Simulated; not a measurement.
# Run report: Ti₁₆Si, geometry relaxation (part 1 of 2)

- system: Ti₁₆Si (slab, 17 atoms in the cell)
- method: DFT PBE, scalar-relativistic, plane waves, PAW, PAW set soft_1, no spin polarisation

The structure derives from an entry of the Crystallography Open Database. The input holds or restrains some coordinates. Forces given for the steps count only the free coordinates. Figures and captions count atoms from 1; the log counts them from 0 in places.

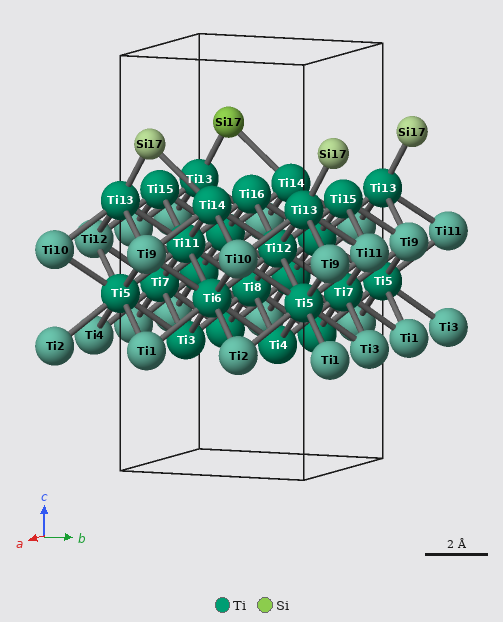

*The starting structure (ball-and-stick view of the cell of the calculation, with the vacuum cut short, seen slightly off an axis; neighbours outside the cell are drawn fainter; atoms are numbered from 1 in the order of the input). An atom can appear more than once, as a periodic image.*

## Input file
```yaml
crystal:
  lattice:
    - [6.5106718524, 0.0, 0.0]
    - [0.0, 6.5106718524, 0.0]
    - [0.0, 0.0, 20.1793683656]
  atoms:
    - { symbol: Ti, position: [0.25, 0.25, 0.1982222599] }
    - { symbol: Ti, position: [0.25, 0.75, 0.1982222599] }
    - { symbol: Ti, position: [0.75, 0.25, 0.1982222599] }
    - { symbol: Ti, position: [0.75, 0.75, 0.1982222599] }
    - { symbol: Ti, position: [0.0, 0.0, 0.2788822654] }
    - { symbol: Ti, position: [0.0, 0.5, 0.2788822654] }
    - { symbol: Ti, position: [0.5, 0.0, 0.2788822654] }
    - { symbol: Ti, position: [0.5, 0.5, 0.2788822654] }
    - { symbol: Ti, position: [0.25, 0.25, 0.3551865505] }
    - { symbol: Ti, position: [0.25, 0.75, 0.3551865505] }
    - { symbol: Ti, position: [0.75, 0.25, 0.3551865505] }
    - { symbol: Ti, position: [0.75, 0.75, 0.3551865505] }
    - { symbol: Ti, position: [0.0, 0.0, 0.4301110029] }
    - { symbol: Ti, position: [0.0, 0.5, 0.4301110029] }
    - { symbol: Ti, position: [0.5, 0.0, 0.4301110029] }
    - { symbol: Ti, position: [0.5, 0.5, 0.4301110029] }
    - { symbol: Si, position: [0.0625, 0.1875, 0.5269111273] }
basis:
  ecutwfc: 420
kpoints:
  mp_grid: { grid: [4, 4, 1] }
hamiltonian:
  xc: pbe
  pseudopotentials: { kind: paw, paw: { folder: soft_1 } }
scf:
  occupations: { method: gaussian, width: 0.1 }
output:
  forces: true
  eigenvalues: true
relax:
  adjacent_minimum: "off"
  f_tol: 0.025
  max_steps: 16
  constraints:
    - { sites: [0, 1, 2, 3, 4, 5, 6, 7, 8, 9, 10, 11, 12, 13, 14, 15] }
    - { sites: [16], fix: xy }
efield:
  axis: 3
  dipole_correction: true
  ramp_width: 0.04
```

Launched with:
```bash
dft run input.yaml --threads 4 --pin off --max-ram 12288MiB --backend cpu --events-out ev --progress --plain --runs-dir out
```

## The program's output
```
Engine: dft, x86_64-unknown-linux-gnu
Pseudopotentials: kind: paw
Pseudopotential: Ti, paw, valence charge 12, recommended cutoff 420 eV (normal), [file]
Pseudopotential: Si, paw, valence charge 4, recommended cutoff 420 eV (normal), [file]
Functional definition: PBE
  parameter kappa = 0.804
  parameter beta = 0.06672455060314922
  exchange = pbe_x(kappa = kappa, mu = beta*pi^2/3)
  correlation = pbe_c(beta = beta)
Crystal: 17 atoms, lattice volume = 855.380 Å³
Basis set: ecut = 420 eV, 16687 PW (Γ), exchange–correlation on 90×90×270 points (8 copies of the dense FFT grid, shifted against one another)
Bands: 118, of which v1, the nominal top of the filled ones, is band 98 counted from 1 (97 counted from 0)
Symmetry: 1 space group operations
Space group: P1 (ITA 1), of the structure as read, at distance tolerance 9.5e-5 Å
k-points: 10 of 16 (time reversal used)
Non-local potential: Ti, projectors of the file, l = 0: 3, l = 1: 2, l = 2: 3, l = 3: 1
Non-local potential: Si, projectors of the file, l = 0: 2, l = 1: 2, l = 2: 1
PAW form: soft (Blöchl's): semilocal exchange-correlation on the pseudo side does not see the compensation charge
PAW one-centre angular grid: Ti, 590 points (default); XC on 64 Gauss nodes
PAW one-centre angular grid: Si, 110 points (default); XC on 64 Gauss nodes
Initial density: superposition of atomic densities (neutral atoms: chi_scale 0, normalization atom)
Initial wavefunctions: pseudopotential atomic-orbital guess
Functional: x = pbe(κ = 0.804, μ = 0.2195149727645171), c = pbe(β = 0.06672455060314922)
SCF iter   1: F=—  HF=-40644.328043 eV  |F-HF|=—  |Δ(HF+E_count)|=         —  Δρ=6.94e-2  dr2=3.31e2  ethr=3.10e-3  p=-0.000 e·Å  D=-1.03e-7 V/Å  ΔV_dip=0.00 eV  dr2_dipole=5.09e-2  V_vac-E_F(+/−)=8.14/8.14 eV  ⟨swp⟩=9.2  Hψ=5339  notcnv=0
efield: sawtooth ramp at fractional position 0.8426 (placed from the atoms, in the widest stretch of the axis that holds none; the zero of the levels goes with the place), width 0.0400; the density the first Hamiltonian is built on has a dipole p = -0.000 e·Å; the dipole correction subtracts the counter field D = -1.03e-7 V/Å, which shifts the + side's vacuum level by +0.00 eV against the − side's; the planar-averaged density in the ramp window peaks in size at 1.0e-7 e/Å³
preconditioner: auto → LDOS  [metal: Δε(μ)=0.010 eV  Ē_g=2.939 eV  σ=0.100 eV  W_gap=0.06  n_scr=128 (ndim 8)  ℏωp=10.5 eV  f_vac=0.529  D(μ)=18.39/eV (n_scr^D=104)  β→1.0]
SCF iter   2: F=—  HF=-40659.866385 eV  |F-HF|=—  |Δ(HF+E_count)|=    1.55e1  Δρ=1.12e-1  dr2=9.21e2  ethr=3.10e-3  p=-0.093 e·Å  D=-1.97e-2 V/Å  ΔV_dip=0.40 eV  dr2_dipole=4.78e-1  V_vac-E_F(+/−)=0.04/-0.36 eV  ⟨swp⟩=19.5  Hψ=10519  notcnv=0  defer=72  recentre
SCF iter   3: F=—  HF=-40622.606088 eV  |F-HF|=—  |Δ(HF+E_count)|=    3.73e1  Δρ=2.92e-2  dr2=4.28e1  ethr=3.10e-3  p=-0.019 e·Å  D=-4.09e-3 V/Å  ΔV_dip=0.08 eV  dr2_dipole=8.10e0  V_vac-E_F(+/−)=5.60/5.54 eV  ⟨swp⟩=11.2  Hψ=6687  notcnv=0  defer=35
SCF iter   4: F=—  HF=-40621.001163 eV  |F-HF|=—  |Δ(HF+E_count)|=    1.60e0  Δρ=1.68e-2  dr2=1.98e1  ethr=3.10e-3  p=-0.059 e·Å  D=-1.24e-2 V/Å  ΔV_dip=0.25 eV  dr2_dipole=4.91e0  V_vac-E_F(+/−)=6.79/6.56 eV  ⟨swp⟩=4.1  Hψ=1783  notcnv=0  defer=63
SCF iter   5: F=—  HF=-40619.970921 eV  |F-HF|=—  |Δ(HF+E_count)|=    1.03e0  Δρ=8.58e-3  dr2=4.02e0  ethr=3.10e-3  p=-0.225 e·Å  D=-4.77e-2 V/Å  ΔV_dip=0.96 eV  dr2_dipole=9.91e-1  V_vac-E_F(+/−)=6.58/5.63 eV  ⟨swp⟩=4.0  Hψ=1796  notcnv=0  defer=62
SCF iter   6: F=—  HF=-40619.617529 eV  |F-HF|=—  |Δ(HF+E_count)|=   3.53e-1  Δρ=3.85e-3  dr2=4.25e-1  ethr=2.05e-3  p=-0.320 e·Å  D=-6.78e-2 V/Å  ΔV_dip=1.37 eV  dr2_dipole=4.31e-2  V_vac-E_F(+/−)=5.30/3.93 eV  ⟨swp⟩=6.1  Hψ=1986  notcnv=0  defer=57
SCF iter   7: F=—  HF=-40619.598948 eV  |F-HF|=—  |Δ(HF+E_count)|=   1.86e-2  Δρ=1.74e-3  dr2=1.16e-1  ethr=2.17e-4  p=-0.348 e·Å  D=-7.37e-2 V/Å  ΔV_dip=1.49 eV  dr2_dipole=1.57e-2  V_vac-E_F(+/−)=4.56/3.08 eV  ⟨swp⟩=5.5  Hψ=2079  notcnv=0  defer=59
SCF iter   8: F=—  HF=-40619.591946 eV  |F-HF|=—  |Δ(HF+E_count)|=   7.00e-3  Δρ=5.92e-4  dr2=1.94e-2  ethr=5.90e-5  p=-0.317 e·Å  D=-6.70e-2 V/Å  ΔV_dip=1.35 eV  dr2_dipole=4.55e-4  V_vac-E_F(+/−)=4.43/3.07 eV  ⟨swp⟩=2.8  Hψ=1610  notcnv=0  defer=51
SCF iter   9: F=—  HF=-40619.590530 eV  |F-HF|=—  |Δ(HF+E_count)|=   1.42e-3  Δρ=2.13e-4  dr2=1.58e-3  ethr=9.91e-6  p=-0.307 e·Å  D=-6.50e-2 V/Å  ΔV_dip=1.31 eV  dr2_dipole=8.19e-5  V_vac-E_F(+/−)=4.48/3.17 eV  ⟨swp⟩=2.7  Hψ=1605  notcnv=0  defer=50
SCF iter  10: F=—  HF=-40619.590860 eV  |F-HF|=—  |Δ(HF+E_count)|=   3.30e-4  Δρ=1.09e-4  dr2=3.66e-4  ethr=8.06e-7  p=-0.308 e·Å  D=-6.51e-2 V/Å  ΔV_dip=1.31 eV  dr2_dipole=1.13e-4  V_vac-E_F(+/−)=4.51/3.19 eV  ⟨swp⟩=2.6  Hψ=1588  notcnv=0  defer=49
SCF iter  11: F=—  HF=-40619.590850 eV  |F-HF|=—  |Δ(HF+E_count)|=   9.51e-6  Δρ=3.48e-5  dr2=2.37e-5  ethr=1.87e-7  p=-0.304 e·Å  D=-6.44e-2 V/Å  ΔV_dip=1.30 eV  dr2_dipole=9.45e-6  V_vac-E_F(+/−)=4.51/3.21 eV  ⟨swp⟩=2.6  Hψ=1558  notcnv=0  defer=48
SCF iter  12: F=-40619.590847 eV  HF=-40619.590854 eV  |F-HF|=6.41e-6  |Δ(HF+E_count)|=   3.86e-6  Δρ=1.82e-5  dr2=8.99e-6  ethr=7.97e-9  p=-0.303 e·Å  D=-6.41e-2 V/Å  ΔV_dip=1.29 eV  dr2_dipole=1.62e-7  V_vac-E_F(+/−)=4.51/3.22 eV  ⟨swp⟩=26.4  Hψ=7336  notcnv=0
SCF 1 converged in 12 iterations: F = -40619.590847 eV  dr2 = 8.99e-6
  greatest PAW one-centre occupation: 0.999 electrons in one spin orbital (limit 2), on the Ti atom at site 0 (counted from 0), in its partial waves of l = 0
relax step   1: F+E_penalty+E_count = -40619.59084748 eV  Δ(F+E_penalty+E_count) = +0.000e0 eV  max|allowed force component| = 2.660e-1 eV/Å  Δτ_max = 0.0000 Å  (12 SCF iters, dr2 threshold 1.56e-5 eV, accepted)
Initial density: handed on by an earlier stage of this run
Initial wavefunctions: those handed on with the density
iter 1 solved again at ethr=1.66e-5 eV; its pass at ethr=3.10e-3 eV (dr2=3.25e-2 eV) is discarded
SCF iter   1: F=—  HF=-40619.596952 eV  |F-HF|=—  |Δ(HF+E_count)|=         —  Δρ=9.64e-4  dr2=3.48e-2  ethr=1.66e-5  p=-0.303 e·Å  D=-6.41e-2 V/Å  ΔV_dip=1.29 eV  dr2_dipole=5.78e-3  V_vac-E_F(+/−)=4.51/3.22 eV  ⟨swp⟩=1.0  Hψ=2800  notcnv=0  defer=6
efield: sawtooth ramp at fractional position 0.8426 (handed on by an earlier solve), width 0.0400; the density the first Hamiltonian is built on has a dipole p = -0.303 e·Å; the dipole correction subtracts the counter field D = -6.41e-2 V/Å, which shifts the + side's vacuum level by +1.29 eV against the − side's; the planar-averaged density in the ramp window peaks in size at 4.9e-6 e/Å³
preconditioner: auto → LDOS  [metal: Δε(μ)=0.020 eV  Ē_g=2.122 eV  σ=0.100 eV  W_gap=0.11  n_scr=128 (ndim 8)  ℏωp=10.5 eV  f_vac=0.548  D(μ)=32.26/eV (n_scr^D=252)  β→1.0]
SCF iter   2: F=—  HF=-40619.595583 eV  |F-HF|=—  |Δ(HF+E_count)|=   1.37e-3  Δρ=5.11e-4  dr2=4.57e-3  ethr=1.66e-5  p=-0.302 e·Å  D=-6.38e-2 V/Å  ΔV_dip=1.29 eV  dr2_dipole=1.64e-4  V_vac-E_F(+/−)=4.50/3.22 eV  ⟨swp⟩=2.0  Hψ=1472  notcnv=0  defer=6
SCF iter   3: F=—  HF=-40619.595368 eV  |F-HF|=—  |Δ(HF+E_count)|=   2.15e-4  Δρ=1.48e-4  dr2=4.89e-4  ethr=2.33e-6  p=-0.301 e·Å  D=-6.38e-2 V/Å  ΔV_dip=1.29 eV  dr2_dipole=2.12e-5  V_vac-E_F(+/−)=4.50/3.22 eV  ⟨swp⟩=2.0  Hψ=1743  notcnv=0  defer=6
SCF iter   4: F=—  HF=-40619.595537 eV  |F-HF|=—  |Δ(HF+E_count)|=   1.69e-4  Δρ=2.83e-5  dr2=1.91e-5  ethr=2.49e-7  p=-0.301 e·Å  D=-6.36e-2 V/Å  ΔV_dip=1.28 eV  dr2_dipole=1.53e-6  V_vac-E_F(+/−)=4.50/3.22 eV  ⟨swp⟩=2.0  Hψ=1787  notcnv=0  defer=6
SCF iter   5: F=-40619.595537 eV  HF=-40619.595537 eV  |F-HF|=4.18e-7  |Δ(HF+E_count)|=   4.93e-7  Δρ=1.04e-5  dr2=1.67e-6  ethr=2.26e-9  p=-0.300 e·Å  D=-6.35e-2 V/Å  ΔV_dip=1.28 eV  dr2_dipole=7.30e-9  V_vac-E_F(+/−)=4.50/3.22 eV  ⟨swp⟩=13.2  Hψ=5004  notcnv=0
SCF 2 converged in 5 iterations: F = -40619.595537 eV  dr2 = 1.67e-6
relax step   2: F+E_penalty+E_count = -40619.59553687 eV  Δ(F+E_penalty+E_count) = -4.689e-3 eV  max|allowed force component| = 4.668e-2 eV/Å  Δτ_max = 0.0297 Å  (5 SCF iters, dr2 threshold 4.42e-6 eV, accepted)
SCF iter   1: F=—  HF=-40619.595524 eV  |F-HF|=—  |Δ(HF+E_count)|=         —  Δρ=1.99e-4  dr2=1.46e-3  ethr=7.43e-6  p=-0.300 e·Å  D=-6.35e-2 V/Å  ΔV_dip=1.28 eV  dr2_dipole=2.33e-4  V_vac-E_F(+/−)=4.50/3.22 eV  ⟨swp⟩=1.1  Hψ=1441  notcnv=0
efield: sawtooth ramp at fractional position 0.8426 (handed on by an earlier solve), width 0.0400; the density the first Hamiltonian is built on has a dipole p = -0.300 e·Å; the dipole correction subtracts the counter field D = -6.35e-2 V/Å, which shifts the + side's vacuum level by +1.28 eV against the − side's; the planar-averaged density in the ramp window peaks in size at 4.8e-6 e/Å³
preconditioner: auto → LDOS  [metal: Δε(μ)=0.020 eV  Ē_g=2.122 eV  σ=0.100 eV  W_gap=0.11  n_scr=128 (ndim 8)  ℏωp=10.5 eV  f_vac=0.548  D(μ)=32.30/eV (n_scr^D=252)  β→1.0]
SCF iter   2: F=—  HF=-40619.595493 eV  |F-HF|=—  |Δ(HF+E_count)|=   3.06e-5  Δρ=9.12e-5  dr2=1.34e-4  ethr=7.43e-7  p=-0.300 e·Å  D=-6.35e-2 V/Å  ΔV_dip=1.28 eV  dr2_dipole=5.61e-6  V_vac-E_F(+/−)=4.50/3.22 eV  ⟨swp⟩=2.0  Hψ=1521  notcnv=0
SCF iter   3: F=—  HF=-40619.595480 eV  |F-HF|=—  |Δ(HF+E_count)|=   1.31e-5  Δρ=2.90e-5  dr2=1.78e-5  ethr=6.83e-8  p=-0.300 e·Å  D=-6.34e-2 V/Å  ΔV_dip=1.28 eV  dr2_dipole=6.85e-7  V_vac-E_F(+/−)=4.50/3.22 eV  ⟨swp⟩=2.0  Hψ=2047  notcnv=0
SCF iter   4: F=—  HF=-40619.595676 eV  |F-HF|=—  |Δ(HF+E_count)|=   1.96e-4  Δρ=6.72e-6  dr2=8.53e-7  ethr=9.11e-9  p=-0.300 e·Å  D=-6.34e-2 V/Å  ΔV_dip=1.28 eV  dr2_dipole=4.45e-8  V_vac-E_F(+/−)=4.50/3.22 eV  ⟨swp⟩=2.0  Hψ=1774  notcnv=0
SCF iter   5: F=-40619.595676 eV  HF=-40619.595676 eV  |F-HF|=8.46e-9  |Δ(HF+E_count)|=   1.21e-7  Δρ=2.18e-6  dr2=6.93e-8  ethr=5.10e-11  p=-0.300 e·Å  D=-6.34e-2 V/Å  ΔV_dip=1.28 eV  dr2_dipole=3.92e-9  V_vac-E_F(+/−)=4.50/3.22 eV  ⟨swp⟩=11.1  Hψ=4723  notcnv=0
SCF 3 converged in 5 iterations: F = -40619.595676 eV  dr2 = 6.93e-8
relax step   3: F+E_penalty+E_count = -40619.59567612 eV  Δ(F+E_penalty+E_count) = -1.393e-4 eV  max|allowed force component| = 8.194e-4 eV/Å  Δτ_max = 0.0061 Å  (5 SCF iters, accepted)
```

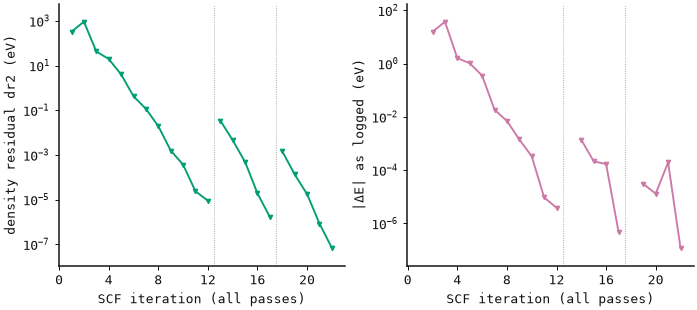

*Convergence of the self-consistent field: density residual dr2 and size of the energy change against the SCF iteration. The dotted lines part the SCF passes of the relaxation: geometry steps, rejected trials and re-solves on a re-selected basis.*

The passes take 12, 5 and 5 iterations.

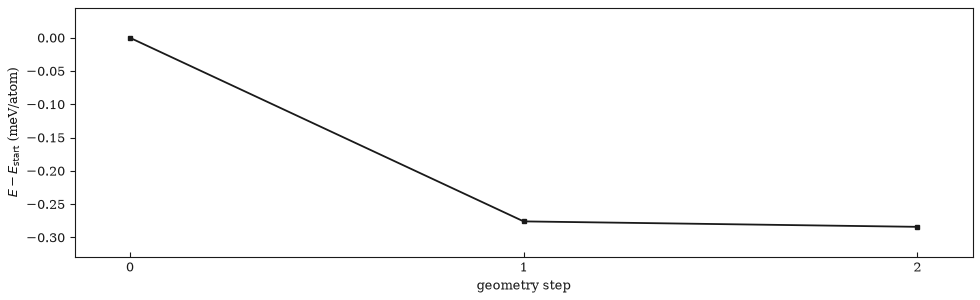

*Progress of the restrained relaxation, step by step (the first geometry is step 0 here and step 1 in the log).*

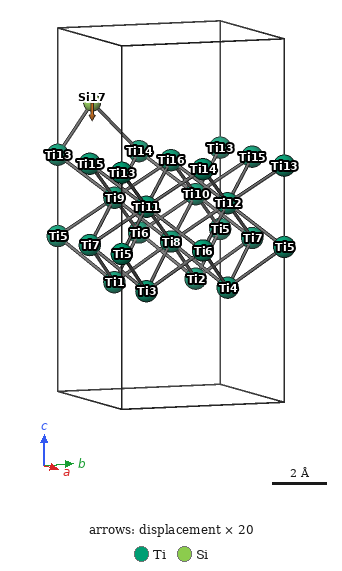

*The starting structure with the displacements as orange arrows, magnified 20 times (ball-and-stick view of the cell of the calculation, with the vacuum cut short, seen slightly off an axis).*

The energy falls by 0.3 meV per atom in 2 geometry steps. Largest force component: 0.27 eV/Å at the start, 0.00082 eV/Å at the end. The largest move is that of Si17, 0.036 Å. Ti stays in place. The cell doesn't change. Among the contacts that change: Ti13–Si17 2.339 → 2.309 Å, Ti14–Si17 2.850 → 2.825 Å. (Atoms are counted from 1 in the order of the input.)

```
SCF converged after 5 iterations
Free energy (F): -40619.595676 eV
Harris-Foulkes:  -40619.595676 eV  (|F-HF|=8.46e-9)
Internal energy: -40619.434130 eV  (E = F + TS)
E sigma→0 (E₀):  -40619.514903 eV
Entropy (-TS):   -0.161546 eV (-9.503 meV/atom)
Fermi energy:    1.982608 eV
Dipole field:    D = -0.063338 V/Å  (p = -0.299408 e·Å, saw-weighted, corrected)
Work function:   Φ+ = 4.4960 eV   Φ− = 3.2178 eV
Levels:          The Fermi level and band energies are counted from a zero that moves with the ramp; work functions are not
--- Per-component energies (eV) ---
  E_band       = -4673.763139
  E_kinetic    = 4525.675165
  E_local      = -142638.277976  (includes V_loc(G=0)·N_el)
  E_nonlocal   = 999.085782
  E_hartree    = 68797.164391
  E_xc         = -1900.420966
  E_vxc        = -2355.006344  (∫ρ·V_xc dr)
  E_paw        = -17189.160751  (= ΣΔE_a)
  E_vpaw       = -2788.881993  (= ΣTr[D̂ρ^β])
  E_aug_tail   = -0.001176  (compensation charges beyond the density's cutoff)
  E_efield     = 0.009482  (sawtooth field / dipole correction)
  E_vefield    = -10.675408  (∫n·V_field dr)
  E_ewald      = 46786.491919
  E_smearing   = -0.161546  (= −TS)
  E_closure    = 0.000000  (closes the sum)
  Σ components = -40619.595676   (vs F -40619.595676, Δ=0.00e0)
--- Forces (eV/Å), atoms counted from 1 ---
  atom   1  Ti    -0.02413347    -0.02417526     0.53897224
  atom   2  Ti    -0.02303502    -0.01626712     0.53503722
  atom   3  Ti    -0.02762305    -0.02076729     0.54230086
  atom   4  Ti    -0.00741876    -0.01463343     0.55021841
  atom   5  Ti     0.04515708     0.13069158    -0.65251182
  atom   6  Ti     0.04248025     0.01622739    -0.48762116
  atom   7  Ti     0.00000032     0.01372232    -0.46856311
  atom   8  Ti     0.00548329    -0.04800750    -0.55082048
  atom   9  Ti     0.08350717     0.11183428     0.01143479
  atom  10  Ti     0.39008571    -0.07749404    -0.19410799
  atom  11  Ti    -0.20322466     0.23833971    -0.13222909
  atom  12  Ti    -0.32850357    -0.05311220    -0.12223890
  atom  13  Ti    -0.24465771    -1.39950100    -0.96499080
  atom  14  Ti     0.06300747    -0.36463968     0.86946478
  atom  15  Ti    -0.24493955    -0.22606071     0.40081823
  atom  16  Ti    -0.02914105     0.25070069     0.12420578
  atom  17  Si     0.50296233     1.48315421     0.00081943
  max |Σ_I F_I| component: 1.88e-4 eV/Å
```

The PBE relaxation behind this (17 atoms in its input) needed 80 s of wall time on 4 threads of Intel Xeon Platinum 8259CL (Skylake/Cascade Lake), with a peak memory of 2.4 GiB. The host was shared, and the program was a development build.
